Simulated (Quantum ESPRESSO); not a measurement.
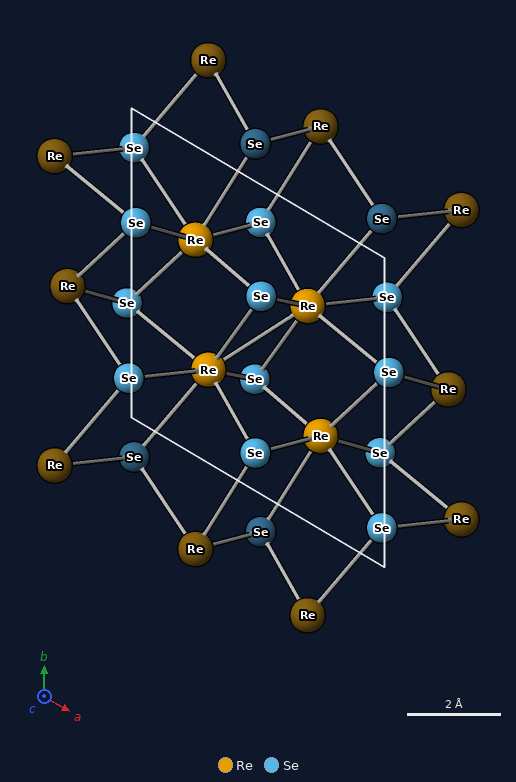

The input geometry (ball-and-stick view of the cell of the calculation, along the c axis; neighbours outside the cell are drawn fainter).

**Run report: ReSe$_{2}$, band-structure run (part 1 of 4)**

System: ReSe$_{2}$ (P-1, 12 atoms in the cell).
Method: Kohn-Sham DFT of a periodic cell, PBEsol, GBRV 1.5 PBEsol, no spin polarisation (Quantum ESPRESSO 7.5).

The structure derives from an entry of the Crystallography Open Database.

### Output
```
This program is part of the open-source Quantum ESPRESSO suite
     for quantum simulation of materials; please cite
         "P. Giannozzi et al., J. Phys.:Condens. Matter 21 395502 (2009);
         "P. Giannozzi et al., J. Phys.:Condens. Matter 29 465901 (2017);
         "P. Giannozzi et al., J. Chem. Phys. 152 154105 (2020);
          URL
     in publications or presentations arising from this work. More details at

     Message from routine setup:
     using ibrav=0 with symmetry is DISCOURAGED, use correct ibrav instead

     K-points division:     npool     =       2
     Subspace diagonalization in iterative solution of the eigenvalue problem:
     a serial algorithm will be used

     G-vector sticks info
     --------------------
     sticks:   dense  smooth     PW     G-vecs:    dense   smooth      PW
     Sum        3979    1991    569               193247    68331   10481

     Using Slab Decomposition

     bravais-lattice index     =            0
     lattice parameter (alat)  =      12.4845  a.u.
     unit-cell volume          =    1674.8968 (a.u.)^3
     number of atoms/cell      =           12
     number of atomic types    =            2
     number of electrons       =       108.00
     number of Kohn-Sham states=           69
     kinetic-energy cutoff     =      45.0000  Ry
     charge density cutoff     =     360.0000  Ry
     scf convergence threshold =      2.4E-09
     mixing beta               =       0.5000
     number of iterations used =            8  plain     mixing
     Exchange-correlation= SLA  PW   PSX  PSC
                           (   1   4  10   8   0   0   0)

     celldm(1)=  12.484476  celldm(2)=   0.000000  celldm(3)=   0.000000
     celldm(4)=   0.000000  celldm(5)=   0.000000  celldm(6)=   0.000000

     crystal axes: (cart. coord. in units of alat)
               a(1) = (   1.000000   0.000000   0.000000 )
               a(2) = (  -0.492022   0.890195   0.000000 )
               a(3) = (  -0.262346  -0.181953   0.966924 )

     reciprocal axes: (cart. coord. in units 2 pi/alat)
               b(1) = (  1.000000  0.552713  0.375328 )
               b(2) = ( -0.000000  1.123350  0.211389 )
               b(3) = (  0.000000 -0.000000  1.034208 )

     PseudoPot. # 1 for Re read from file:
     re_pbesol_v1.2.uspp.F.UPF
     Pseudo is Ultrasoft + core correction, Zval = 15.0
     Generated by new atomic code, or converted to UPF format
     Using radial grid of  981 points,  8 beta functions with:
                l(1) =   0
                l(2) =   0
                l(3) =   1
                l(4) =   1
                l(5) =   2
                l(6) =   2
                l(7) =   3
                l(8) =   3
     Q(r) pseudized with  8 coefficients,  rinner =    1.150   1.150   1.150
                                                       1.150   1.150   1.150
                                                       1.150

     PseudoPot. # 2 for Se read from file:
     se_pbesol_v1.uspp.F.UPF
     Pseudo is Ultrasoft + core correction, Zval =  6.0
     Generated by new atomic code, or converted to UPF format
     Using radial grid of  877 points,  6 beta functions with:
                l(1) =   0
                l(2) =   0
                l(3) =   1
                l(4) =   1
                l(5) =   2
                l(6) =   2
     Q(r) pseudized with  8 coefficients,  rinner =    1.300   1.300   1.300
                                                       1.300   1.300

     atomic species   valence    mass     pseudopotential
     Re               15.00   186.20700     Re( 1.00)
     Se                6.00    78.97100     Se( 1.00)

      2 Sym. Ops., with inversion, found

   Cartesian axes

     site n.     atom                  positions (alat units)
         1        Re     tau(   1) = (  -0.2231553   0.5287191   0.4889733  )
         2        Re     tau(   2) = (   0.4687874   0.1795226   0.4779504  )
         3        Re     tau(   3) = (   0.2199429   0.5292330   0.4895535  )
         4        Re     tau(   4) = (   0.0256892   0.1790086   0.4773702  )
         5        Se     tau(   5) = (  -0.4976151   0.7285353   0.2814715  )
         6        Se     tau(   6) = (   0.7432472  -0.0202936   0.6854522  )
         7        Se     tau(   7) = (  -0.5010151   0.4263848   0.7522666  )
         8        Se     tau(   8) = (   0.7466472   0.2818569   0.2146571  )
         9        Se     tau(   9) = (  -0.0062893   0.4283107   0.7514931  )
        10        Se     tau(  10) = (   0.2519214   0.2799309   0.2154306  )
        11        Se     tau(  11) = (   0.0023849   0.7285353   0.2814715  )
        12        Se     tau(  12) = (   0.2432472  -0.0202936   0.6854522  )

     number of k points=    51  Fermi-Dirac smearing, width (Ry)=  0.0037
                       cart. coord. in units 2pi/alat
        k(    1) = (   0.0000000   0.0000000   0.0000000), wk =   0.0200000
        k(    2) = (   0.0000000   0.0000000   0.2585519), wk =   0.0400000
        k(    3) = (   0.0000000   0.0000000  -0.5171039), wk =   0.0200000
        k(    4) = (   0.0000000   0.2246700   0.0422777), wk =   0.0400000
        k(    5) = (   0.0000000   0.2246700   0.3008297), wk =   0.0400000
        k(    6) = (   0.0000000   0.2246700  -0.4748262), wk =   0.0400000
        k(    7) = (   0.0000000   0.2246700  -0.2162742), wk =   0.0400000
        k(    8) = (   0.0000000   0.4493400   0.0845555), wk =   0.0400000
        k(    9) = (   0.0000000   0.4493400   0.3431074), wk =   0.0400000
        k(   10) = (   0.0000000   0.4493400  -0.4325484), wk =   0.0400000
        k(   11) = (   0.0000000   0.4493400  -0.1739965), wk =   0.0400000
        k(   12) = (   0.2000000   0.1105426   0.0750656), wk =   0.0400000
        k(   13) = (   0.2000000   0.1105426   0.3336175), wk =   0.0400000
        k(   14) = (   0.2000000   0.1105426  -0.4420383), wk =   0.0400000
        k(   15) = (   0.2000000   0.1105426  -0.1834864), wk =   0.0400000
        k(   16) = (   0.2000000   0.3352126   0.1173433), wk =   0.0400000
        k(   17) = (   0.2000000   0.3352126   0.3758953), wk =   0.0400000
        k(   18) = (   0.2000000   0.3352126  -0.3997606), wk =   0.0400000
        k(   19) = (   0.2000000   0.3352126  -0.1412086), wk =   0.0400000
        k(   20) = (   0.2000000   0.5598826   0.1596211), wk =   0.0400000
        k(   21) = (   0.2000000   0.5598826   0.4181730), wk =   0.0400000
        k(   22) = (   0.2000000   0.5598826  -0.3574828), wk =   0.0400000
        k(   23) = (   0.2000000   0.5598826  -0.0989309), wk =   0.0400000
        k(   24) = (   0.2000000  -0.3387974  -0.0094899), wk =   0.0400000
        k(   25) = (   0.2000000  -0.3387974   0.2490621), wk =   0.0400000
        k(   26) = (   0.2000000  -0.3387974  -0.5265938), wk =   0.0400000
        k(   27) = (   0.2000000  -0.3387974  -0.2680418), wk =   0.0400000
        k(   28) = (   0.2000000  -0.1141274   0.0327879), wk =   0.0400000
        k(   29) = (   0.2000000  -0.1141274   0.2913398), wk =   0.0400000
        k(   30) = (   0.2000000  -0.1141274  -0.4843160), wk =   0.0400000
        k(   31) = (   0.2000000  -0.1141274  -0.2257641), wk =   0.0400000
        k(   32) = (   0.4000000   0.2210852   0.1501312), wk =   0.0400000
        k(   33) = (   0.4000000   0.2210852   0.4086831), wk =   0.0400000
        k(   34) = (   0.4000000   0.2210852  -0.3669727), wk =   0.0400000
        k(   35) = (   0.4000000   0.2210852  -0.1084208), wk =   0.0400000
        k(   36) = (   0.4000000   0.4457552   0.1924089), wk =   0.0400000
        k(   37) = (   0.4000000   0.4457552   0.4509609), wk =   0.0400000
        k(   38) = (   0.4000000   0.4457552  -0.3246950), wk =   0.0400000
        k(   39) = (   0.4000000   0.4457552  -0.0661430), wk =   0.0400000
        k(   40) = (   0.4000000   0.6704252   0.2346867), wk =   0.0400000
        k(   41) = (   0.4000000   0.6704252   0.4932386), wk =   0.0400000
        k(   42) = (   0.4000000   0.6704252  -0.2824172), wk =   0.0400000
        k(   43) = (   0.4000000   0.6704252  -0.0238653), wk =   0.0400000
        k(   44) = (   0.4000000  -0.2282548   0.0655757), wk =   0.0400000
        k(   45) = (   0.4000000  -0.2282548   0.3241276), wk =   0.0400000
        k(   46) = (   0.4000000  -0.2282548  -0.4515282), wk =   0.0400000
        k(   47) = (   0.4000000  -0.2282548  -0.1929762), wk =   0.0400000
        k(   48) = (   0.4000000  -0.0035848   0.1078534), wk =   0.0400000
        k(   49) = (   0.4000000  -0.0035848   0.3664054), wk =   0.0400000
        k(   50) = (   0.4000000  -0.0035848  -0.4092504), wk =   0.0400000
        k(   51) = (   0.4000000  -0.0035848  -0.1506985), wk =   0.0400000

     Dense  grid:   193247 G-vectors     FFT dimensions: (  75,  80,  80)

     Smooth grid:    68331 G-vectors     FFT dimensions: (  54,  60,  60)

     Initial potential from superposition of free atoms

     starting charge     105.9993, renormalised to     108.0000

     negative rho (up, down):  5.439E-01 0.000E+00
     Starting wfcs are   84 randomized atomic wfcs

     Self-consistent Calculation

     iteration #  1     ecut=    45.00 Ry     beta= 0.50
     Davidson diagonalization with overlap
     ethr =  1.00E-02,  avg # of iterations =  2.8

     Threshold (ethr) on eigenvalues was too large:
     Diagonalizing with lowered threshold

     Davidson diagonalization with overlap
     ethr =  4.85E-04,  avg # of iterations =  1.9

     negative rho (up, down):  5.469E-01 0.000E+00

     total energy              =   -1108.08727448 Ry
     estimated scf accuracy    <       0.56599933 Ry

     iteration #  2     ecut=    45.00 Ry     beta= 0.50
     Davidson diagonalization with overlap
     ethr =  5.24E-04,  avg # of iterations =  5.2

     negative rho (up, down):  5.524E-01 0.000E+00

     total energy              =   -1108.06011662 Ry
     estimated scf accuracy    <       0.64578957 Ry

     iteration #  3     ecut=    45.00 Ry     beta= 0.50
     Davidson diagonalization with overlap
     ethr =  5.24E-04,  avg # of iterations =  2.2

     negative rho (up, down):  5.510E-01 0.000E+00

     total energy              =   -1108.16616801 Ry
     estimated scf accuracy    <       0.43147344 Ry

     iteration #  4     ecut=    45.00 Ry     beta= 0.50
     Davidson diagonalization with overlap
     ethr =  4.00E-04,  avg # of iterations =  1.2

     negative rho (up, down):  5.503E-01 0.000E+00

     total energy              =   -1108.20490068 Ry
     estimated scf accuracy    <       0.11243827 Ry

     iteration #  5     ecut=    45.00 Ry     beta= 0.50
     Davidson diagonalization with overlap
     ethr =  1.04E-04,  avg # of iterations =  2.5

     negative rho (up, down):  5.513E-01 0.000E+00

     total energy              =   -1108.21952202 Ry
     estimated scf accuracy    <       0.00572939 Ry

     iteration #  6     ecut=    45.00 Ry     beta= 0.50
     Davidson diagonalization with overlap
     c_bands:  1 eigenvalues not converged
     ethr =  5.30E-06,  avg # of iterations =  9.6

     negative rho (up, down):  5.514E-01 0.000E+00

     total energy              =   -1108.22033057 Ry
     estimated scf accuracy    <       0.00051694 Ry

     iteration #  7     ecut=    45.00 Ry     beta= 0.50
     Davidson diagonalization with overlap
     ethr =  4.79E-07,  avg # of iterations =  5.8

     negative rho (up, down):  5.514E-01 0.000E+00

     total energy              =   -1108.22058711 Ry
     estimated scf accuracy    <       0.00006493 Ry

     iteration #  8     ecut=    45.00 Ry     beta= 0.50
     Davidson diagonalization with overlap
     ethr =  6.01E-08,  avg # of iterations =  4.0

     negative rho (up, down):  5.514E-01 0.000E+00

     total energy              =   -1108.22061070 Ry
     estimated scf accuracy    <       0.00000507 Ry

     iteration #  9     ecut=    45.00 Ry     beta= 0.50
     Davidson diagonalization with overlap
     ethr =  4.69E-09,  avg # of iterations =  5.5

     negative rho (up, down):  5.514E-01 0.000E+00

     total energy              =   -1108.22061464 Ry
     estimated scf accuracy    <       0.00000058 Ry

     iteration # 10     ecut=    45.00 Ry     beta= 0.50
     Davidson diagonalization with overlap
     ethr =  5.39E-10,  avg # of iterations =  4.6

     negative rho (up, down):  5.514E-01 0.000E+00

     total energy              =   -1108.22061492 Ry
     estimated scf accuracy    <       0.00000009 Ry

     iteration # 11     ecut=    45.00 Ry     beta= 0.50
     Davidson diagonalization with overlap
     ethr =  8.57E-11,  avg # of iterations =  4.8

     negative rho (up, down):  5.514E-01 0.000E+00

     total energy              =   -1108.22061497 Ry
     estimated scf accuracy    <       0.00000001 Ry

     iteration # 12     ecut=    45.00 Ry     beta= 0.50
     Davidson diagonalization with overlap
     ethr =  1.25E-11,  avg # of iterations =  4.0

     negative rho (up, down):  5.514E-01 0.000E+00

     End of self-consistent calculation

          k = 0.0000 0.0000 0.0000 (  8555 PWs)   bands (ev):

   -69.6977 -69.6643 -69.6633 -69.6595 -31.8194 -31.7786 -31.6984 -31.6040
   -31.5804 -31.5556 -31.5174 -31.4992 -31.4758 -31.4179 -31.3852 -31.2740
    -4.7383  -3.3717  -3.0317  -2.7922  -2.5807  -2.4206  -2.0394  -1.8974
     3.4311   3.5708   3.6571   3.6585   5.1334   5.1915   5.2956   5.6179
     5.7020   6.3189   6.7383   6.7515   6.8542   6.9185   6.9621   7.4053
     7.5664   7.7807   8.0839   8.2705   8.3002   8.8027   8.9405   9.0726
     9.3230   9.4465   9.7401  10.3276  10.4619  10.5007  11.7474  12.1098
    12.1110  12.3255  12.4969  12.8034  13.0157  13.0917  13.7572  13.7760
    13.8951  13.9523  14.1158  14.4789  14.9155

          k = 0.0000 0.0000 0.2586 (  8561 PWs)   bands (ev):

   -69.6977 -69.6643 -69.6633 -69.6595 -31.8194 -31.7786 -31.6984 -31.6040
   -31.5804 -31.5556 -31.5174 -31.4992 -31.4758 -31.4179 -31.3852 -31.2740
    -4.6525  -3.4697  -3.0154  -2.7765  -2.6903  -2.3929  -2.0378  -1.9099
     3.4671   3.5282   3.5583   4.0281   5.0518   5.2033   5.4060   5.5938
     5.8600   6.3800   6.7107   6.7440   6.8813   6.9226   7.0398   7.2894
     7.5556   7.6538   7.9443   8.0555   8.2705   8.7906   8.9923   9.0502
     9.1188   9.6863   9.7755  10.1697  10.4543  10.4714  11.5704  12.1113
    12.1347  12.2708  12.5225  12.7552  13.0351  13.3739  13.6060  13.8786
    13.9593  14.0818  14.2309  14.4336  14.8826

          k = 0.0000 0.0000-0.5171 (  8538 PWs)   bands (ev):

   -69.6977 -69.6643 -69.6633 -69.6595 -31.8194 -31.7786 -31.6984 -31.6040
   -31.5804 -31.5556 -31.5174 -31.4992 -31.4758 -31.4179 -31.3852 -31.2740
    -4.5454  -3.5990  -2.9924  -2.8081  -2.7140  -2.3984  -2.0347  -1.9227
     3.4152   3.4508   3.5958   4.5531   5.1300   5.1647   5.4134   5.4695
     6.0055   6.3302   6.6407   6.6690   6.9036   6.9141   7.1746   7.3225
     7.3317   7.6615   7.7383   8.0125   8.2382   8.8106   8.9094   9.0285
     9.1544   9.7537   9.9096   9.9465  10.4069  10.4842  11.4273  12.1251
    12.1270  12.2038  12.5222  12.6337  13.0214  13.5895  13.6523  13.9097
    14.0271  14.0562  14.3515  14.3702  14.5346

          k = 0.0000 0.2247 0.0423 (  8558 PWs)   bands (ev):

   -69.6977 -69.6643 -69.6632 -69.6596 -31.8176 -31.7770 -31.6947 -31.6031
   -31.5803 -31.5561 -31.5177 -31.4990 -31.4783 -31.4192 -31.3869 -31.2765
    -4.5998  -3.4050  -3.0855  -2.8118  -2.5854  -2.5148  -2.0996  -1.9029
     3.5190   3.6559   3.7839   4.2798   4.8058   5.2346   5.3007   5.6791
     5.8853   6.3329   6.5165   6.6253   6.8203   6.8886   7.0131   7.2965
     7.4569   7.6898   8.0717   8.2640   8.4382   8.4765   8.8469   9.0120
     9.1144   9.4333   9.5492   9.9474  10.4062  10.5068  11.7357  12.0200
    12.2116  12.3129  12.4557  12.6245  12.8437  12.9299  13.5351  13.7963
    13.9637  14.0271  14.2875  14.8720  15.2728

          k = 0.0000 0.2247 0.3008 (  8569 PWs)   bands (ev):

   -69.6977 -69.6644 -69.6633 -69.6596 -31.8176 -31.7770 -31.6947 -31.6031
   -31.5803 -31.5561 -31.5177 -31.4990 -31.4783 -31.4192 -31.3869 -31.2765
    -4.4965  -3.4648  -3.1413  -2.7715  -2.7137  -2.4944  -2.0942  -1.9144
     3.6543   3.7525   3.8033   4.3293   5.0078   5.2108   5.4039   5.5659
     5.7768   6.2900   6.5809   6.6021   6.8456   6.9270   7.0017   7.2873
     7.4425   7.5965   7.8920   8.1055   8.3682   8.6257   8.8364   8.9208
     9.1121   9.4727   9.6421   9.8731  10.2007  10.4539  11.6943  12.0135
    12.1369  12.3004  12.3876  12.7905  12.8899  13.1865  13.3497  13.8884
    13.9884  14.2279  14.2914  14.5766  15.2121

          k = 0.0000 0.2247-0.4748 (  8524 PWs)   bands (ev):

   -69.6977 -69.6643 -69.6632 -69.6596 -31.8176 -31.7770 -31.6947 -31.6031
   -31.5803 -31.5561 -31.5177 -31.4990 -31.4783 -31.4192 -31.3869 -31.2765
    -4.4124  -3.5718  -3.0877  -2.7897  -2.7504  -2.4989  -2.0727  -1.9575
     3.6356   3.7314   3.7992   4.6061   4.8680   5.2304   5.3334   5.6961
     6.0849   6.2955   6.4931   6.5732   6.8370   6.9397   7.0022   7.1429
     7.4550   7.5452   7.7491   8.1779   8.2589   8.5347   8.8221   8.9136
     9.1658   9.4824   9.6396   9.9544  10.2937  10.3828  11.6150  11.9788
    12.1016  12.3217  12.4005  12.7018  12.8573  13.1744  13.4281  13.9347
    14.0220  14.2989  14.3885  14.6391  15.1238

          k = 0.0000 0.2247-0.2163 (  8540 PWs)   bands (ev):

   -69.6977 -69.6643 -69.6632 -69.6596 -31.8176 -31.7770 -31.6947 -31.6031
   -31.5803 -31.5561 -31.5177 -31.4990 -31.4783 -31.4192 -31.3869 -31.2765
    -4.5361  -3.4703  -3.0473  -2.8243  -2.6646  -2.4901  -2.0795  -1.9455
     3.5803   3.6642   3.7743   4.3696   4.6888   5.1529   5.4393   5.7695
     6.0105   6.4428   6.5470   6.6079   6.8053   6.8944   7.0206   7.2174
     7.4486   7.6899   7.9713   8.1043   8.3058   8.4322   8.8520   9.0211
     9.0785   9.4624   9.6089   9.9451  10.4122  10.5792  11.6135  12.0099
    12.1269  12.3170  12.4871  12.6591  12.8456  13.0274  13.5416  13.9113
    14.0301  14.1438  14.3883  14.5184  15.2585

          k = 0.0000 0.4493 0.0846 (  8534 PWs)   bands (ev):

   -69.6976 -69.6644 -69.6632 -69.6597 -31.8147 -31.7744 -31.6883 -31.6017
   -31.5800 -31.5572 -31.5181 -31.4987 -31.4825 -31.4213 -31.3898 -31.2807
    -4.2257  -3.6906  -3.1640  -2.8279  -2.6316  -2.5634  -2.1644  -1.9397
     3.7996   4.1549   4.2751   4.5190   4.9674   5.1012   5.1595   5.5466
     5.7708   5.9470   6.4687   6.6474   6.8781   6.9820   7.0419   7.2192
     7.2545   7.7623   7.9558   8.2126   8.3450   8.4386   8.6696   8.7780
     8.8708   9.0021   9.3247   9.8287  10.0258  10.4584  11.7209  11.9235
    11.9947  12.2375  12.2843  12.3848  12.6998  13.1870  13.3578  13.7070
    14.0881  14.3584  14.4243  14.8142  16.4574

          k = 0.0000 0.4493 0.3431 (  8536 PWs)   bands (ev):
```

Timing: the PBEsol band structure behind this (12 atoms in its input) took 29 min on 2 MPI ranks of Arm Neoverse V2. The host was shared with other jobs, which can slow a run.
